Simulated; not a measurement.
# ε₂ of PbTe: PBE, r²SCAN and LDA compared

PbTe (space group Fm3̄m, No. 225), with a = 6.462 Å. The same cell was run with PBE, r²SCAN and LDA on 8 × 8 × 8 k-points, for independent particles. The plot shows ε₂.

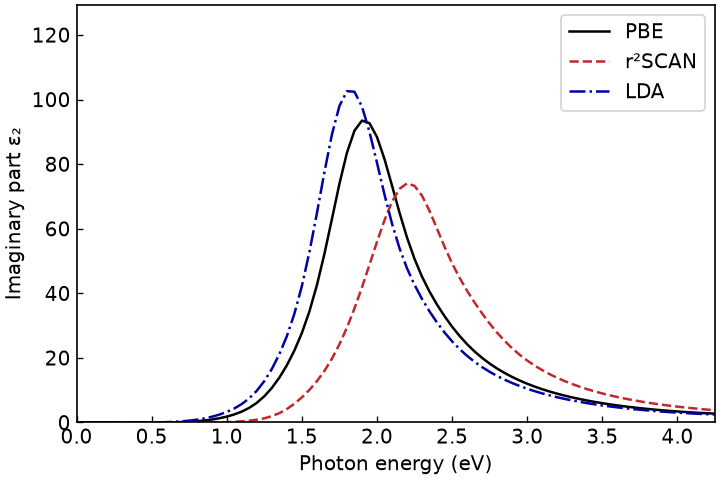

| functional | smallest vertical gap (eV) | ε∞ | one peak of ε₂ (eV) |
| --- | --- | --- | --- |
| PBE | 0.73 | 29.35 | 1.9 |
| r²SCAN | 1.02 | 23.46 | 2.2 |
| LDA | 0.65 | 32.11 | 1.8 |

r²SCAN opens the widest vertical gap, 1.02 eV, 0.37 eV more than LDA, and has the lowest ε∞. Small bumps can be left over from the k-mesh. Local fields are left out. These functionals as a rule give too small a gap, while the missing spin–orbit coupling, sizeable for Pb and Te, as a rule widens it.

Values given without a source come from calculations.

Measured cost of the runs behind these results (SCF and optical response, TePb, 2 atoms, k-mesh 6×6×6, dense mesh 8×8×8), all on 4 threads of AMD EPYC 9R14 (Zen 4), shared host:

| level | cutoff | wall time |
| --- | --- | --- |
| PBE | 420 eV | 18 s |
| LDA | 420 eV | 18 s |
| r2SCAN | 500 eV | 22 s |
